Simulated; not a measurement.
# LaRhSi₃: geometry relaxation (part 1 of 2)

The run: geometry relaxation of LaRhSi₃ (I4mm, 5 atoms in the cell). Method and program: DFT, PBE, plane waves, PAW, no spin polarisation.

The structure derives from a Materials Project entry. Figures and captions count atoms from 1; the log counts them from 0 in places.

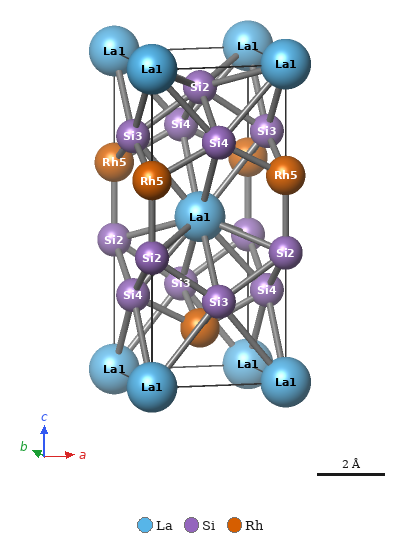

Fig. 1: The input geometry (ball-and-stick view of the cell 2 times as large as that of the calculation, set on its symmetry axes, seen slightly off an axis; atoms are numbered from 1 in the order of the input).

**Results in brief**

```csv
quantity,value
outcome,converged
space group (tolerance 0.01 Å),I4mm (107)
electrons treated,40
free energy,−14561.4384 eV
Fermi energy,14.341 eV
gap on the k-point mesh,none (metallic)
pressure,13.32 GPa
final volume,82.84 Å³
largest force (length of the vector) at the end,0.001 eV/Å
final cell,"a = 5.631 Å, b = 5.631 Å, c = 5.631 Å, α = 136.72°, β = 136.72°, γ = 62.86°"
hardware,"1 thread of Intel Xeon (Granite Rapids), 64 GiB of memory available, shared host"
wall time,87 s
peak memory,0.56 GiB
```

**Remarks**

Settings chosen away from the usual ones: volume x 0.91, shape and atoms relaxed. These settings are looser than, or depart from, a standard set-up, so the numbers are not reference values for this system. Results for this metal are sensitive to the k-point mesh. The program warns: the cutoff is below the recommended one.

**Input**
```yaml
crystal:
  lattice:
    - [-2.0771606488, 2.0771606488, 4.8001838517]
    - [2.0771606488, -2.0771606488, 4.8001838517]
    - [2.0771606488, 2.0771606488, -4.8001838517]
  atoms:
    - { symbol: La, position: [1.0022275151, 1.0022275151, 0.0] }
    - { symbol: Si, position: [0.4091865357, 0.4091865357, 0.0] }
    - { symbol: Si, position: [0.2631484339, 0.7631484339, 0.5] }
    - { symbol: Si, position: [0.7631484339, 0.2631484339, 0.5] }
    - { symbol: Rh, position: [0.6522880714, 0.6522880714, 0.0] }
basis:
  ecutwfc: 240.0
kpoints:
  mp_grid: { grid: [12, 12, 12] }
hamiltonian:
  xc: pbe
scf:
  occupations: { method: fermi_dirac, width: 0.15 }
output:
  forces: true
  stress: true
  eigenvalues: true
relax:
  adjacent_minimum: "off"
  f_tol: 0.01
  max_steps: 30
  cell: { stress_tol: 0.1, fix: [volume] }
```

Run as:
```bash
dft run input.yaml --threads 1 --pin off --max-ram 2560MiB --backend cpu --events-out ev --progress --plain --runs-dir out
```

**Output**
```
Warning: basis.ecutwfc = 240 eV is below the records' recommended 420 eV, and the density's cutoff is lower with it unless basis.ecutrho_ratio is high enough to keep the records' density cutoff: compare with a run at a higher cutoff
band count auto-derived: 26 (N_el = 40.0; filled up to band 20; 25 by the electrons, moments and atoms)
Engine: dft, x86_64-unknown-linux-gnu
Pseudopotentials: kind: paw
Pseudopotential: La, paw, valence charge 11, recommended cutoff 420 eV (normal), La.paw
Pseudopotential: Si, paw, valence charge 4, recommended cutoff 420 eV (normal), Si.paw
Pseudopotential: Rh, paw, valence charge 17, recommended cutoff 420 eV (normal), Rh.paw
Functional definition: PBE
  parameter kappa = 0.804
  parameter beta = 0.06672455060314922
  exchange = pbe_x(kappa = kappa, mu = beta*pi^2/3)
  correlation = pbe_c(beta = beta)
Crystal: 5 atoms, lattice volume = 82.843 Å³
Basis set: ecut = 240 eV, 697 PW (Γ), exchange–correlation on 60×60×60 points (8 copies of the dense FFT grid, shifted against one another)
Bands: 26, of which v1, the nominal top of the filled ones, is band 20 counted from 1 (19 counted from 0)
Symmetry: 8 space group operations
Space group: I4mm (ITA 107), of the structure as read, at distance tolerance 4.4e-5 Å
k-points: 163 of 1728 (time reversal used)
Non-local potential: La, projectors of the file, l = 0: 3, l = 1: 2, l = 2: 2, l = 3: 3
Non-local potential: Si, projectors of the file, l = 0: 2, l = 1: 2, l = 2: 2
Non-local potential: Rh, projectors of the file, l = 0: 3, l = 1: 2, l = 2: 2, l = 3: 1
PAW form: soft (Blöchl's): semilocal exchange-correlation on the pseudo side does not see the compensation charge
PAW one-centre angular grid: La, 590 points (default); XC on 64 Gauss nodes
PAW one-centre angular grid: Si, 110 points (default); XC on 64 Gauss nodes
PAW one-centre angular grid: Rh, 590 points (default); XC on 64 Gauss nodes
Initial density: superposition of atomic densities (neutral atoms: chi_scale 0, normalization atom), corrected by the library's trained network
Initial wavefunctions: pseudopotential atomic-orbital guess
Functional: x = pbe(κ = 0.804, μ = 0.2195149727645171), c = pbe(β = 0.06672455060314922)
SCF iter   1: F=—  HF=-14561.537862 eV  |F-HF|=—  |Δ(HF+E_count)|=         —  Δρ=3.04e-2  dr2=4.31e-1  ethr=1.77e-3  ⟨swp⟩=5.5  Hψ=18027  notcnv=0
preconditioner: auto → Kerker (q_TF=auto, 2.417 Å⁻¹)  [metal: Δε(μ)=0.015 eV  Ē_g=8.918 eV  σ=0.150 eV  W_gap=0.03  n_scr=14 (ndim 8)  ℏωp=22.3 eV  f_vac=0.000  D(μ)=1.70/eV (n_scr^D=10)]
SCF iter   2: F=—  HF=-14561.449961 eV  |F-HF|=—  |Δ(HF+E_count)|=   8.79e-2  Δρ=1.20e-2  dr2=9.90e-2  ethr=1.08e-3  ⟨swp⟩=2.0  Hψ=9342  notcnv=0
SCF iter   3: F=—  HF=-14561.439194 eV  |F-HF|=—  |Δ(HF+E_count)|=   1.08e-2  Δρ=6.80e-3  dr2=1.40e-2  ethr=2.48e-4  ⟨swp⟩=1.9  Hψ=5256  notcnv=0
SCF iter   4: F=—  HF=-14561.436677 eV  |F-HF|=—  |Δ(HF+E_count)|=   2.52e-3  Δρ=3.17e-4  dr2=8.60e-5  ethr=3.49e-5  ⟨swp⟩=2.0  Hψ=7492  notcnv=0
SCF iter   5: F=—  HF=-14561.436678 eV  |F-HF|=—  |Δ(HF+E_count)|=   9.97e-7  Δρ=8.94e-5  dr2=6.90e-6  ethr=2.15e-7  ⟨swp⟩=2.9  Hψ=7087  notcnv=0
SCF iter   6: F=—  HF=-14561.436678 eV  |F-HF|=—  |Δ(HF+E_count)|=   6.81e-8  Δρ=2.75e-5  dr2=1.20e-6  ethr=1.73e-8  ⟨swp⟩=2.0  Hψ=5772  notcnv=0
SCF iter   7: F=-14561.436678 eV  HF=-14561.436678 eV  |F-HF|=6.42e-9  |Δ(HF+E_count)|=   1.32e-7  Δρ=3.79e-6  dr2=2.09e-8  ethr=2.50e-10  ⟨swp⟩=4.5  Hψ=18026  notcnv=0
SCF 1 converged in 7 iterations: F = -14561.436678 eV  dr2 = 2.09e-8
  greatest PAW one-centre occupation: 1.014 electrons in one spin orbital (limit 2), on the Rh atom at site 4 (counted from 0), in its partial waves of l = 1
relax step   1: F+E_penalty+E_count = -14561.43667760 eV  Δ(F+E_penalty+E_count) = +0.000e0 eV  max|allowed force component| = 1.457e-1 eV/Å  Δτ_max = 0.0000 Å  P = +13.533 GPa  Ω = 82.843 Å³  fix = [volume]  reactions: volume +13.533 GPa  (7 SCF iters, dr2 threshold 1.00e-7 eV, accepted)
Initial density: handed on by an earlier stage of this run
Initial wavefunctions: those handed on with the density
iter 1 solved again at ethr=7.16e-6 eV; its pass at ethr=3.10e-3 eV (dr2=2.87e-3 eV) is discarded
SCF iter   1: F=—  HF=-14561.438697 eV  |F-HF|=—  |Δ(HF+E_count)|=         —  Δρ=1.60e-3  dr2=2.96e-3  ethr=7.16e-6  ⟨swp⟩=2.0  Hψ=21481  notcnv=0
preconditioner: auto → Kerker (q_TF=auto, 2.417 Å⁻¹)  [metal: Δε(μ)=0.004 eV  Ē_g=8.906 eV  σ=0.150 eV  W_gap=0.01  n_scr=14 (ndim 8)  ℏωp=22.3 eV  f_vac=0.000  D(μ)=1.71/eV (n_scr^D=10)]
SCF iter   2: F=—  HF=-14561.438110 eV  |F-HF|=—  |Δ(HF+E_count)|=   5.86e-4  Δρ=7.82e-4  dr2=9.40e-4  ethr=7.16e-6  ⟨swp⟩=1.7  Hψ=6430  notcnv=0
SCF iter   3: F=—  HF=-14561.437880 eV  |F-HF|=—  |Δ(HF+E_count)|=   2.30e-4  Δρ=4.30e-4  dr2=3.13e-4  ethr=2.35e-6  ⟨swp⟩=2.4  Hψ=6735  notcnv=0
SCF iter   4: F=—  HF=-14561.437853 eV  |F-HF|=—  |Δ(HF+E_count)|=   2.67e-5  Δρ=1.58e-4  dr2=2.58e-5  ethr=7.81e-7  ⟨swp⟩=2.0  Hψ=5549  notcnv=0
SCF iter   5: F=—  HF=-14561.437847 eV  |F-HF|=—  |Δ(HF+E_count)|=   6.48e-6  Δρ=4.23e-5  dr2=9.58e-7  ethr=6.45e-8  ⟨swp⟩=2.1  Hψ=6208  notcnv=0
SCF iter   6: F=-14561.437847 eV  HF=-14561.437847 eV  |F-HF|=1.68e-8  |Δ(HF+E_count)|=   1.33e-7  Δρ=1.03e-5  dr2=6.01e-8  ethr=1.25e-9  ⟨swp⟩=5.8  Hψ=17356  notcnv=0
SCF 2 converged in 6 iterations: F = -14561.437847 eV  dr2 = 6.01e-8
relax step   2: F+E_penalty+E_count = -14561.43784682 eV  Δ(F+E_penalty+E_count) = -1.169e-3 eV  max|allowed force component| = 7.809e-2 eV/Å  Δτ_max = 0.0139 Å  P = +13.372 GPa  Ω = 82.843 Å³  energy of the carried Pulay correction = +1.821e-13 eV  fix = [volume]  reactions: volume +13.372 GPa  (6 SCF iters, dr2 threshold 5.00e-7 eV, accepted)
iter 1 solved again at ethr=1.73e-6 eV; its pass at ethr=3.10e-3 eV (dr2=6.90e-4 eV) is discarded
SCF iter   1: F=—  HF=-14561.438207 eV  |F-HF|=—  |Δ(HF+E_count)|=         —  Δρ=5.66e-4  dr2=7.01e-4  ethr=1.73e-6  ⟨swp⟩=2.1  Hψ=24377  notcnv=0
preconditioner: auto → Kerker (q_TF=auto, 2.417 Å⁻¹)  [metal: Δε(μ)=0.009 eV  Ē_g=8.897 eV  σ=0.150 eV  W_gap=0.02  n_scr=14 (ndim 8)  ℏωp=22.3 eV  f_vac=0.000  D(μ)=1.72/eV (n_scr^D=10)]
SCF iter   2: F=—  HF=-14561.438101 eV  |F-HF|=—  |Δ(HF+E_count)|=   1.06e-4  Δρ=3.17e-4  dr2=2.00e-4  ethr=1.73e-6  ⟨swp⟩=1.9  Hψ=5667  notcnv=0
SCF iter   3: F=—  HF=-14561.438112 eV  |F-HF|=—  |Δ(HF+E_count)|=   1.13e-5  Δρ=2.00e-4  dr2=7.47e-5  ethr=5.00e-7  ⟨swp⟩=2.0  Hψ=5793  notcnv=0
SCF iter   4: F=—  HF=-14561.438100 eV  |F-HF|=—  |Δ(HF+E_count)|=   1.18e-5  Δρ=5.03e-5  dr2=2.22e-6  ethr=1.87e-7  ⟨swp⟩=2.0  Hψ=5594  notcnv=0
SCF iter   5: F=-14561.438100 eV  HF=-14561.438100 eV  |F-HF|=1.03e-8  |Δ(HF+E_count)|=   6.65e-7  Δρ=1.28e-5  dr2=9.67e-8  ethr=9.53e-10  ⟨swp⟩=5.7  Hψ=18980  notcnv=0
SCF 3 converged in 5 iterations: F = -14561.438100 eV  dr2 = 9.67e-8
relax step   3: F+E_penalty+E_count = -14561.43809965 eV  Δ(F+E_penalty+E_count) = -2.528e-4 eV  max|allowed force component| = 3.244e-2 eV/Å  Δτ_max = 0.0053 Å  P = +13.309 GPa  Ω = 82.843 Å³  fix = [volume]  reactions: volume +13.309 GPa  (5 SCF iters, dr2 threshold 3.81e-7 eV, accepted)
iter 1 solved again at ethr=2.39e-7 eV; its pass at ethr=3.10e-3 eV (dr2=9.58e-5 eV) is discarded
SCF iter   1: F=—  HF=-14561.438404 eV  |F-HF|=—  |Δ(HF+E_count)|=         —  Δρ=2.62e-4  dr2=8.11e-5  ethr=2.39e-7  ⟨swp⟩=2.3  Hψ=24365  notcnv=0
preconditioner: auto → Kerker (q_TF=auto, 2.417 Å⁻¹)  [metal: Δε(μ)=0.012 eV  Ē_g=8.898 eV  σ=0.150 eV  W_gap=0.02  n_scr=14 (ndim 8)  ℏωp=22.3 eV  f_vac=0.000  D(μ)=1.71/eV (n_scr^D=10)]
SCF iter   2: F=—  HF=-14561.438434 eV  |F-HF|=—  |Δ(HF+E_count)|=   2.92e-5  Δρ=1.37e-4  dr2=2.61e-5  ethr=2.03e-7  ⟨swp⟩=1.2  Hψ=4498  notcnv=0
SCF iter   3: F=—  HF=-14561.438428 eV  |F-HF|=—  |Δ(HF+E_count)|=   5.86e-6  Δρ=3.73e-5  dr2=2.06e-6  ethr=6.52e-8  ⟨swp⟩=2.6  Hψ=7034  notcnv=0
SCF iter   4: F=—  HF=-14561.438427 eV  |F-HF|=—  |Δ(HF+E_count)|=   3.25e-7  Δρ=3.01e-5  dr2=1.18e-6  ethr=1.25e-9  ⟨swp⟩=5.3  Hψ=17834  notcnv=0
SCF iter   5: F=-14561.438427 eV  HF=-14561.438427 eV  |F-HF|=3.45e-9  |Δ(HF+E_count)|=   1.63e-7  Δρ=7.27e-6  dr2=3.01e-8  ethr=1.25e-9  ⟨swp⟩=2.9  Hψ=14057  notcnv=0
SCF 4 converged in 5 iterations: F = -14561.438427 eV  dr2 = 3.01e-8
relax step   4: F+E_penalty+E_count = -14561.43842724 eV  Δ(F+E_penalty+E_count) = -3.276e-4 eV  max|allowed force component| = 9.937e-3 eV/Å  Δτ_max = 0.0027 Å  P = +13.326 GPa  Ω = 82.843 Å³  energy of the carried Pulay correction = +5.690e-15 eV  fix = [volume]  reactions: volume +13.326 GPa  (5 SCF iters, dr2 threshold 5.00e-7 eV, accepted)
Initial wavefunctions: pseudopotential atomic-orbital guess (no wavefunctions were taken with the density)
iter 1 solved again at ethr=3.40e-7 eV; its pass at ethr=3.10e-3 eV (dr2=1.36e-4 eV) is discarded
SCF iter   1: F=—  HF=-14561.438616 eV  |F-HF|=—  |Δ(HF+E_count)|=         —  Δρ=8.56e-6  dr2=4.87e-8  ethr=3.40e-7  ⟨swp⟩=3.1  Hψ=28946  notcnv=0
eigensolver tolerance schedule: the retry pair's looser diagonalisation over-reported the residual by 2796.19 of it (diagonalisation noise at 0.44 of the residual, at the tolerance the schedule requests for it); recorded, not acted on — ethr = c·dr2/N_el stays at c = 1.0e-1
preconditioner: auto → Kerker (q_TF=auto, 2.417 Å⁻¹)  [metal: Δε(μ)=0.012 eV  Ē_g=8.899 eV  σ=0.150 eV  W_gap=0.02  n_scr=14 (ndim 8)  ℏωp=22.3 eV  f_vac=0.000  D(μ)=1.71/eV (n_scr^D=10)]
SCF iter   2: F=—  HF=-14561.438658 eV  |F-HF|=—  |Δ(HF+E_count)|=   4.24e-5  Δρ=5.30e-6  dr2=1.94e-8  ethr=1.22e-10  ⟨swp⟩=2.1  Hψ=7680  notcnv=0
SCF iter   3: F=—  HF=-14561.438658 eV  |F-HF|=—  |Δ(HF+E_count)|=   2.08e-9  Δρ=2.95e-6  dr2=7.12e-9  ethr=4.86e-11  ⟨swp⟩=1.1  Hψ=4282  notcnv=0
SCF iter   4: F=—  HF=-14561.438658 eV  |F-HF|=—  |Δ(HF+E_count)|=  1.95e-10  Δρ=1.17e-6  dr2=1.62e-9  ethr=1.78e-11  ⟨swp⟩=2.3  Hψ=6152  notcnv=0
SCF iter   5: F=-14561.438658 eV  HF=-14561.438658 eV  |F-HF|=5.46e-11  |Δ(HF+E_count)|=  1.66e-10  Δρ=4.83e-7  dr2=1.76e-10  ethr=1.00e-12  ⟨swp⟩=3.2  Hψ=15358  notcnv=0
SCF 5 converged in 5 iterations: F = -14561.438658 eV  dr2 = 1.76e-10
relax step   5: F+E_penalty+E_count = -14561.43865844 eV  Δ(F+E_penalty+E_count) = -2.312e-4 eV  max|allowed force component| = 9.896e-3 eV/Å  Δτ_max = 0.0000 Å  P = +13.322 GPa  Ω = 82.843 Å³  fix = [volume]  reactions: volume +13.322 GPa  stress off target by 1.64e-1 GPa on what of the cell is left free  SCF on the basis re-selected at this cell (its energy is not comparable with the rows above)  (5 SCF iters)
basis re-selected at this cell: Δ(F+E_penalty+E_count) = -2.312e-4 eV, ΔP = -0.005 GPa vs the last step (what re-selecting the basis moved, of the pressure what is left beyond the Pulay correction that the steps carried, after the strain that the cell walked since its last selection, with what the two solves' SCF thresholds leave and, on support functions, any second-order correction that the steps lacked; it is no measure of the basis error at this ecutwfc). This SCF's stress stands 1.64e-1 GPa from its target on what of the cell is left free (relax.cell.stress_tol is 1.00e-1 GPa) and its largest allowed force component is 9.90e-3 eV/Å (relax.f_tol is 1.00e-2 eV/Å): not within both, so this SCF does not close the relaxation
iter 1 solved again at ethr=2.81e-8 eV; its pass at ethr=3.10e-3 eV (dr2=1.12e-5 eV) is discarded
SCF iter   1: F=—  HF=-14561.438576 eV  |F-HF|=—  |Δ(HF+E_count)|=         —  Δρ=9.46e-5  dr2=9.85e-6  ethr=2.81e-8  ⟨swp⟩=2.2  Hψ=24402  notcnv=0
preconditioner: auto → Kerker (q_TF=auto, 2.417 Å⁻¹)  [metal: Δε(μ)=0.009 eV  Ē_g=8.899 eV  σ=0.150 eV  W_gap=0.02  n_scr=14 (ndim 8)  ℏωp=22.3 eV  f_vac=0.000  D(μ)=1.71/eV (n_scr^D=10)]
SCF iter   2: F=—  HF=-14561.438614 eV  |F-HF|=—  |Δ(HF+E_count)|=   3.84e-5  Δρ=5.01e-5  dr2=3.60e-6  ethr=2.46e-8  ⟨swp⟩=1.6  Hψ=5333  notcnv=0
SCF iter   3: F=—  HF=-14561.438613 eV  |F-HF|=—  |Δ(HF+E_count)|=   7.90e-7  Δρ=2.63e-5  dr2=9.30e-7  ethr=9.00e-9  ⟨swp⟩=2.2  Hψ=6133  notcnv=0
SCF iter   4: F=—  HF=-14561.438613 eV  |F-HF|=—  |Δ(HF+E_count)|=   1.42e-7  Δρ=7.56e-6  dr2=6.85e-8  ethr=2.33e-9  ⟨swp⟩=2.0  Hψ=5583  notcnv=0
SCF iter   5: F=-14561.438613 eV  HF=-14561.438613 eV  |F-HF|=4.71e-10  |Δ(HF+E_count)|=   1.46e-8  Δρ=2.04e-6  dr2=3.46e-9  ethr=1.68e-10  ⟨swp⟩=4.0  Hψ=12423  notcnv=0
SCF 6 converged in 5 iterations: F = -14561.438613 eV  dr2 = 3.46e-9
relax step   6: F+E_penalty+E_count = -14561.43861310 eV  Δ(F+E_penalty+E_count) = +4.534e-5 eV  max|allowed force component| = 5.346e-3 eV/Å  Δτ_max = 0.0008 Å  P = +13.316 GPa  Ω = 82.843 Å³  energy of the carried Pulay correction = -8.622e-5 eV  fix = [volume]  reactions: volume +13.316 GPa  (5 SCF iters, dr2 threshold 6.74e-8 eV, accepted)
iter 1 solved again at ethr=3.26e-7 eV; its pass at ethr=3.10e-3 eV (dr2=1.30e-4 eV) is discarded
SCF iter   1: F=—  HF=-14561.437829 eV  |F-HF|=—  |Δ(HF+E_count)|=         —  Δρ=3.00e-5  dr2=2.80e-7  ethr=3.26e-7  ⟨swp⟩=3.1  Hψ=28961  notcnv=0
SCF iter   2: F=—  HF=-14561.437868 eV  |F-HF|=—  |Δ(HF+E_count)|=   3.93e-5  Δρ=1.59e-5  dr2=6.05e-8  ethr=7.01e-10  ⟨swp⟩=2.0  Hψ=7316  notcnv=0
SCF iter   3: F=—  HF=-14561.437868 eV  |F-HF|=—  |Δ(HF+E_count)|=   1.97e-8  Δρ=6.01e-6  dr2=1.07e-8  ethr=1.51e-10  ⟨swp⟩=2.3  Hψ=6238  notcnv=0
SCF iter   4: F=—  HF=-14561.437868 eV  |F-HF|=—  |Δ(HF+E_count)|=   3.27e-9  Δρ=1.16e-6  dr2=5.96e-10  ethr=2.67e-11  ⟨swp⟩=2.0  Hψ=5830  notcnv=0
SCF iter   5: F=-14561.437868 eV  HF=-14561.437868 eV  |F-HF|=3.64e-12  |Δ(HF+E_count)|=  2.55e-11  Δρ=2.17e-7  dr2=3.12e-11  ethr=1.00e-12  ⟨swp⟩=4.6  Hψ=14967  notcnv=0
SCF 7 converged in 5 iterations: F = -14561.437868 eV  dr2 = 3.12e-11
```
